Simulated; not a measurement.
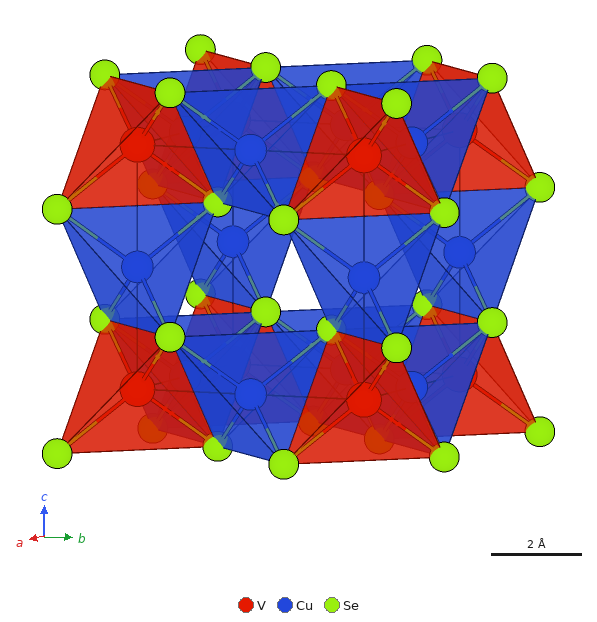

Figure 1. The structure (polyhedral view of the cell of the calculation, seen slightly off an axis; polyhedra are completed across the faces of the cell). An atom can appear more than once, as a periodic image.

**VCu3Se4: single-point calculation**

- system: VCu3Se4 (P-43m, 8 atoms in the cell)
- method: DFT, PBE, dispersion d3bj, plane waves, PAW, no spin polarisation

The structure derives from a Materials Project entry.

### Output
```
Engine: dft, x86_64-unknown-linux-gnu
Pseudopotentials: kind: paw
Pseudopotential: V, paw, valence charge 13, recommended cutoff 420 eV (normal), V.paw
Pseudopotential: Cu, paw, valence charge 19, recommended cutoff 420 eV (normal), Cu.paw
Pseudopotential: Se, paw, valence charge 16, recommended cutoff 420 eV (normal), Se.paw
Functional definition: PBE
  parameter kappa = 0.804
  parameter beta = 0.06672455060314922
  exchange = pbe_x(kappa = kappa, mu = beta*pi^2/3)
  correlation = pbe_c(beta = beta)
Crystal: 8 atoms, lattice volume = 166.135 Å³
Basis set: ecut = 420 eV, 3239 PW (Γ), exchange–correlation on 80×80×80 points (8 copies of the dense FFT grid, shifted against one another)
Bands: 81, of which v1, the nominal top of the filled ones, is band 67 counted from 1 (66 counted from 0)
Symmetry: 24 space group operations
Space group: P-43m (ITA 215), of the structure as read, at distance tolerance 5.5e-5 Å
k-points: 4 of 8
Non-local potential: V, projectors of the file, l = 0: 3, l = 1: 2, l = 2: 3, l = 3: 1
Non-local potential: Cu, projectors of the file, l = 0: 3, l = 1: 2, l = 2: 3, l = 3: 1
Non-local potential: Se, projectors of the file, l = 0: 2, l = 1: 2, l = 2: 3, l = 3: 1
PAW form: soft (Blöchl's): semilocal exchange-correlation on the pseudo side does not see the compensation charge
PAW one-centre angular grid: V, 590 points (default); XC on 64 Gauss nodes
PAW one-centre angular grid: Cu, 590 points (default); XC on 64 Gauss nodes
PAW one-centre angular grid: Se, 590 points (default); XC on 64 Gauss nodes
Initial density: superposition of atomic densities (neutral atoms: chi_scale 0, normalization atom), corrected by the library's trained network
Initial wavefunctions: pseudopotential atomic-orbital guess
Functional: x = pbe(κ = 0.804, μ = 0.2195149727645171), c = pbe(β = 0.06672455060314922)
SCF iter   1: F=—  HF=-44670.984768 eV  |F-HF|=—  |Δ(HF+E_count)|=         —  Δρ=3.31e-3  dr2=2.87e-2  ethr=1.77e-3  ⟨swp⟩=5.8  Hψ=1153  notcnv=0
preconditioner: auto → Resta (q_TF=auto, 2.632 Å⁻¹)  ε∞=7.8  [insulator: Δε(μ)=0.853 eV  Ē_g=8.678 eV  σ=0.020 eV  W_gap=1.00  n_scr=56 (ndim 8)  ℏωp=22.7 eV  f_vac=0.180  D(μ)=0.00/eV (n_scr^D=0)  ε∞_Penn≈7.8]
SCF iter   2: F=—  HF=-44670.983457 eV  |F-HF|=—  |Δ(HF+E_count)|=   1.31e-3  Δρ=2.37e-3  dr2=1.35e-2  ethr=2.14e-5  ⟨swp⟩=2.0  Hψ=519  notcnv=0  defer=22  κ⁻¹=1.0e0(r=1)
SCF iter   3: F=—  HF=-44670.982892 eV  |F-HF|=—  |Δ(HF+E_count)|=   5.65e-4  Δρ=1.16e-3  dr2=1.32e-3  ethr=1.01e-5  ⟨swp⟩=2.0  Hψ=312  notcnv=0  defer=11  κ⁻¹=3.8e-4(r=2)
automatic band count: iteration 3 solves 78 bands in place of 81: the levels show a gap, and the empty bands left out lie too high to hold charge; the band table lists the bands solved (type scf.n_extra_bands for more)
SCF iter   4: F=—  HF=-44670.982987 eV  |F-HF|=—  |Δ(HF+E_count)|=   9.44e-5  Δρ=1.06e-3  dr2=9.36e-4  ethr=9.88e-7  ⟨swp⟩=1.5  Hψ=304  notcnv=0  defer=11  κ⁻¹=1.9e-4(r=3)
SCF iter   5: F=—  HF=-44670.983406 eV  |F-HF|=—  |Δ(HF+E_count)|=   4.20e-4  Δρ=7.26e-4  dr2=3.73e-4  ethr=6.98e-7  ⟨swp⟩=2.2  Hψ=397  notcnv=0  defer=11  κ⁻¹=1.4e-6(r=4)
SCF iter   6: F=—  HF=-44670.983830 eV  |F-HF|=—  |Δ(HF+E_count)|=   4.23e-4  Δρ=2.94e-4  dr2=1.21e-4  ethr=2.78e-7  ⟨swp⟩=2.0  Hψ=413  notcnv=0  defer=11  κ⁻¹=2.0e-7(r=5)
SCF iter   7: F=—  HF=-44670.983891 eV  |F-HF|=—  |Δ(HF+E_count)|=   6.14e-5  Δρ=1.39e-4  dr2=3.39e-5  ethr=9.04e-8  ⟨swp⟩=2.0  Hψ=425  notcnv=0  defer=11  κ⁻¹=2.1e-7(r=6)
SCF iter   8: F=—  HF=-44670.983901 eV  |F-HF|=—  |Δ(HF+E_count)|=   1.01e-5  Δρ=1.04e-4  dr2=1.82e-5  ethr=2.53e-8  ⟨swp⟩=2.0  Hψ=509  notcnv=0  defer=11  κ⁻¹=1.9e-8(r=7)
SCF iter   9: F=—  HF=-44670.983904 eV  |F-HF|=—  |Δ(HF+E_count)|=   2.34e-6  Δρ=4.67e-5  dr2=3.60e-6  ethr=1.36e-8  ⟨swp⟩=2.0  Hψ=379  notcnv=0  defer=11  κ⁻¹=8.0e-8(r=7)
SCF iter  10: F=—  HF=-44670.983901 eV  |F-HF|=—  |Δ(HF+E_count)|=   2.77e-6  Δρ=2.96e-5  dr2=1.44e-6  ethr=2.69e-9  ⟨swp⟩=2.2  Hψ=512  notcnv=0  defer=11  κ⁻¹=1.2e-7(r=7)
SCF iter  11: F=—  HF=-44670.983901 eV  |F-HF|=—  |Δ(HF+E_count)|=   1.01e-7  Δρ=2.79e-5  dr2=7.10e-7  ethr=1.08e-9  ⟨swp⟩=2.0  Hψ=384  notcnv=0  defer=11  κ⁻¹=1.2e-7(r=7)
SCF iter  12: F=—  HF=-44670.983901 eV  |F-HF|=—  |Δ(HF+E_count)|=   2.28e-7  Δρ=8.52e-6  dr2=5.02e-8  ethr=7.46e-11  ⟨swp⟩=8.8  Hψ=1629  notcnv=0  κ⁻¹=2.1e-7(r=7)
SCF iter  13: F=—  HF=-44670.983901 eV  |F-HF|=—  |Δ(HF+E_count)|=   2.56e-9  Δρ=7.80e-6  dr2=4.00e-8  ethr=3.75e-11  ⟨swp⟩=3.5  Hψ=816  notcnv=0  κ⁻¹=2.4e-7(r=7)
SCF iter  14: F=-44670.983901 eV  HF=-44670.983901 eV  |F-HF|=7.05e-9  |Δ(HF+E_count)|=   7.80e-9  Δρ=1.85e-6  dr2=3.59e-9  ethr=2.98e-11  ⟨swp⟩=5.2  Hψ=1251  notcnv=0
SCF 1 converged in 14 iterations: F = -44670.983901 eV  dr2 = 3.59e-9
  greatest PAW one-centre occupation: 1.000 electrons in one spin orbital (limit 2), on the Cu atom at site 2 (counted from 0), in its partial waves of l = 0
```

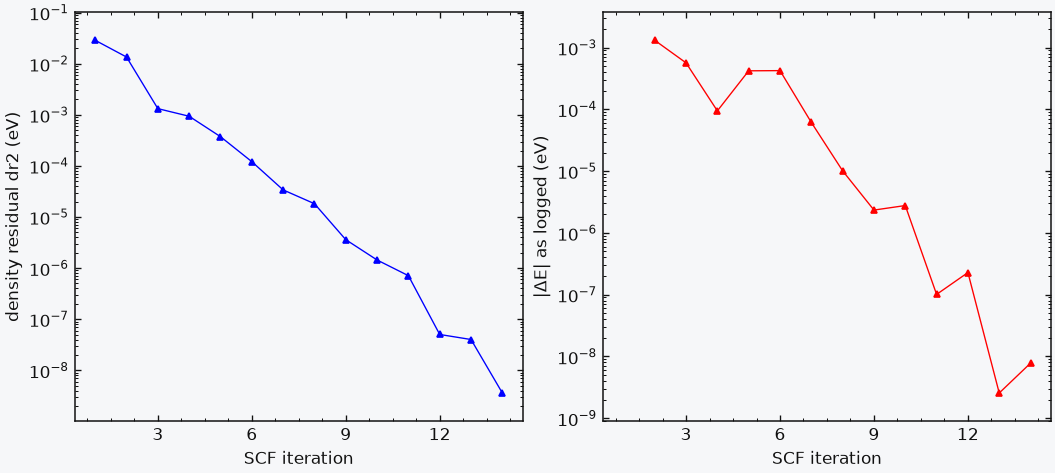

Figure 2. Convergence of the self-consistent field: density residual dr2 and size of the energy change against the SCF iteration. The residual falls at every step.

```
SCF converged after 14 iterations
Stability not checked: this state was not tested for a lower state beside it, because the mixer in use, unlike msr1, does not test its closes by its own steps (another_mixer; see scf.mixing.algorithm and scf.lower_state_search)
Free energy (F): -44670.983901 eV
Harris-Foulkes:  -44670.983901 eV  (|F-HF|=7.05e-9)
Internal energy: -44670.983901 eV  (E = F + TS)
E sigma→0 (E₀):  -44670.983901 eV
Fermi energy:    9.554711 eV
--- Per-component energies (eV) ---
  E_band       = -3228.688739
  E_kinetic    = 1711.835203
  E_local      = -29108.636391  (includes V_loc(G=0)·N_el)
  E_nonlocal   = -1249.229384
  E_hartree    = 13505.753913
  E_xc         = -815.819687
  E_vxc        = -904.631119  (∫ρ·V_xc dr)
  E_paw        = -13753.479420  (= ΣΔE_a)
  E_vpaw       = -689.528094  (= ΣTr[D̂ρ^β])
  E_aug_tail   = -0.001118  (compensation charges beyond the density's cutoff)
  E_ewald      = -14958.363515
  E_disp       = -3.043504  (pairwise vdW)
  E_smearing   = -0.000000  (= −TS)
  E_closure    = 0.000000  (closes the sum)
  Σ components = -44670.983901   (vs F -44670.983901, Δ=0.00e0)
--- Forces (eV/Å), atoms counted from 1 ---
  atom   1  V      0.00000000    -0.00000000    -0.00000000
  atom   2  Cu     0.00000000    -0.00000000    -0.00000000
  atom   3  Cu     0.00000000    -0.00000000    -0.00000000
  atom   4  Cu     0.00000000    -0.00000000     0.00000000
  atom   5  Se     0.01589995     0.01589995     0.01589995
  atom   6  Se    -0.01589995    -0.01589995     0.01589995
  atom   7  Se     0.01589995    -0.01589995    -0.01589995
  atom   8  Se    -0.01589995     0.01589995    -0.01589995
  max |Σ_I F_I| component: 1.39e-17 eV/Å
--- Stress (GPa, compression-positive) ---
        0.212064      -0.000000       0.000000
       -0.000000       0.212064       0.000000
       -0.000000      -0.000000       0.212064
  P = ⅓ Tr σ = 0.2121 GPa (2.121 kbar)
--- Band table (eV) ---
  k-point 0: bands = ["-103.2487", "-103.2486", "-103.2486", "-60.6753", "-60.6753", "-60.6753", "-60.6085", "-60.6085", "-60.6085", "-60.6084", "-60.6084", "-60.6084", "-55.4439", "-38.4497", "-38.4497", "-38.4492", "-38.4492", "-38.4492", "-38.4489", "-38.4489", "-38.4489", "-38.4455", "-38.4455", "-38.4455", "-38.4439", "-38.4389", "-38.4389", "-38.4389", "-38.4388", "-38.4388", "-38.4384", "-38.4384", "-38.4384", "-29.3116", "-29.3116", "-29.3116", "-4.8494", "-3.6649", "-3.6649", "-3.6649", "3.4135", "3.4135", "3.9542", "5.1016", "5.1016", "5.1016", "5.6326", "5.6326", "5.6326", "6.1243", "6.1243", "6.1689", "6.1689", "6.1689", "6.7442", "6.7442", "6.7575", "6.8391", "6.8391", "6.8391", "7.3779", "7.5294", "7.5294", "7.5294", "8.6796", "8.6796", "8.6796", "10.1100", "10.1100", "10.7723", "10.7723", "10.7723", "11.6217", "13.7443", "13.7443", "13.7443", "14.0257", "14.0257"]
  k-point 1: bands = ["-103.2487", "-103.2486", "-103.2486", "-60.6754", "-60.6753", "-60.6753", "-60.6085", "-60.6085", "-60.6085", "-60.6084", "-60.6084", "-60.6084", "-55.4439", "-38.4494", "-38.4494", "-38.4494", "-38.4492", "-38.4491", "-38.4491", "-38.4490", "-38.4490", "-38.4458", "-38.4455", "-38.4455", "-38.4437", "-38.4389", "-38.4388", "-38.4388", "-38.4388", "-38.4387", "-38.4385", "-38.4385", "-38.4385", "-29.3123", "-29.3116", "-29.3116", "-4.4465", "-4.1587", "-3.6593", "-3.6593", "3.8349", "4.1585", "4.3843", "4.5718", "4.9455", "5.0669", "5.1888", "5.1888", "5.5319", "5.5319", "6.1713", "6.1713", "6.1999", "6.4899", "6.5520", "6.6226", "6.7329", "6.7329", "6.7533", "7.0614", "7.4871", "7.4871", "7.5224", "7.6179", "7.8752", "8.6024", "8.6024", "9.9642", "10.3107", "10.3793", "10.6782", "10.6782", "13.8737", "13.8960", "14.7143", "15.1284", "15.5693", "15.5693"]
  k-point 2: bands = ["-103.2486", "-103.2486", "-103.2486", "-60.6755", "-60.6753", "-60.6752", "-60.6085", "-60.6085", "-60.6085", "-60.6084", "-60.6084", "-60.6084", "-55.4438", "-38.4493", "-38.4493", "-38.4492", "-38.4492", "-38.4492", "-38.4492", "-38.4491", "-38.4491", "-38.4457", "-38.4456", "-38.4456", "-38.4436", "-38.4388", "-38.4388", "-38.4388", "-38.4388", "-38.4387", "-38.4386", "-38.4386", "-38.4386", "-29.3123", "-29.3123", "-29.3116", "-4.1317", "-3.9844", "-3.9844", "-3.8327", "4.0593", "4.0936", "4.0936", "4.8265", "5.0434", "5.0434", "5.0635", "5.2130", "5.3069", "5.4903", "5.6921", "5.6921", "6.4260", "6.5683", "6.6054", "6.6054", "6.7659", "6.7659", "6.9359", "7.2614", "7.3270", "7.4392", "7.4392", "7.6156", "8.2185", "8.2185", "8.9223", "10.2165", "10.2732", "10.7292", "10.8598", "10.8598", "14.2119", "14.2119", "14.9343", "15.1509", "16.2575", "16.3335"]
  k-point 3: bands = ["-103.2486", "-103.2486", "-103.2486", "-60.6756", "-60.6752", "-60.6752", "-60.6085", "-60.6085", "-60.6085", "-60.6083", "-60.6083", "-60.6083", "-55.4437", "-38.4493", "-38.4493", "-38.4493", "-38.4492", "-38.4492", "-38.4492", "-38.4490", "-38.4490", "-38.4456", "-38.4456", "-38.4456", "-38.4436", "-38.4388", "-38.4388", "-38.4388", "-38.4388", "-38.4388", "-38.4385", "-38.4385", "-38.4385", "-29.3123", "-29.3123", "-29.3123", "-3.9645", "-3.9645", "-3.9645", "-3.9517", "3.6554", "3.6554", "3.6554", "4.1706", "5.3116", "5.3116", "5.3116", "5.3560", "5.3560", "5.7112", "5.7112", "5.7112", "6.5657", "6.5657", "6.5657", "6.6639", "6.6639", "6.6639", "6.9315", "7.3656", "7.3656", "7.3656", "7.4822", "7.4822", "9.1453", "9.1453", "9.1453", "10.6322", "10.6322", "11.0444", "11.0444", "11.0444", "12.9807", "12.9807", "12.9807", "14.4908", "16.1412", "16.1412"]
```

This output came from the following input.

### Input
```yaml
crystal:
  lattice:
    - [5.4973539083, 0.0, 0.0]
    - [0.0, 5.4973539083, 0.0]
    - [0.0, 0.0, 5.4973539083]
  atoms:
    - { symbol: V, position: [0.0, 0.0, 0.0] }
    - { symbol: Cu, position: [0.0, 0.5, 0.0] }
    - { symbol: Cu, position: [0.0, 0.0, 0.5] }
    - { symbol: Cu, position: [0.5, 0.0, 0.0] }
    - { symbol: Se, position: [0.2491021095, 0.2491021095, 0.2491021095] }
    - { symbol: Se, position: [0.7508978905, 0.7508978905, 0.2491021095] }
    - { symbol: Se, position: [0.2491021095, 0.7508978905, 0.7508978905] }
    - { symbol: Se, position: [0.7508978905, 0.2491021095, 0.7508978905] }
basis:
  ecutwfc: 420
kpoints:
  mp_grid: { grid: [2, 2, 2] }
hamiltonian:
  xc: pbe
  dispersion: d3bj
scf:
  occupations: { method: gaussian, width: 0.02 }
  mixing: { algorithm: anderson, beta: 0.05 }
output:
  forces: true
  eigenvalues: true
  stress: true
```

Command:
```bash
dft run input.yaml --threads 2 --pin off --max-ram 5120MiB --backend cpu --events-out ev --progress --plain --runs-dir out
```

### Summary

| quantity | value |
| --- | --- |
| outcome | converged |
| space group (tolerance 0.01 Å) | P-43m (215) |
| electrons treated | 134 |
| free energy | −44670.9839 eV |
| Fermi energy | 9.555 eV |
| gap on the k-point mesh | 0.82 eV |
| pressure | 0.21 GPa |
| largest force (length of the vector) | 0.028 eV/Å |
| hardware | 2 threads of Intel Xeon (Sapphire Rapids), 16 GiB of memory available, shared host |
| wall time | 2.8 s (CPU time 4.9 s) |
| peak memory | 0.53 GiB |

### Remarks

Settings chosen away from the usual ones: kpoints.mp_grid.grid set to [2, 2, 2] (from [4, 4, 4]); scf.mixing.algorithm set to anderson; scf.mixing.beta set to 0.05. These settings are looser than, or depart from, a standard set-up, so the numbers are not reference values for this system. So coarse a mesh can miss the band edges, so the true gap of this method can be much smaller, or zero.
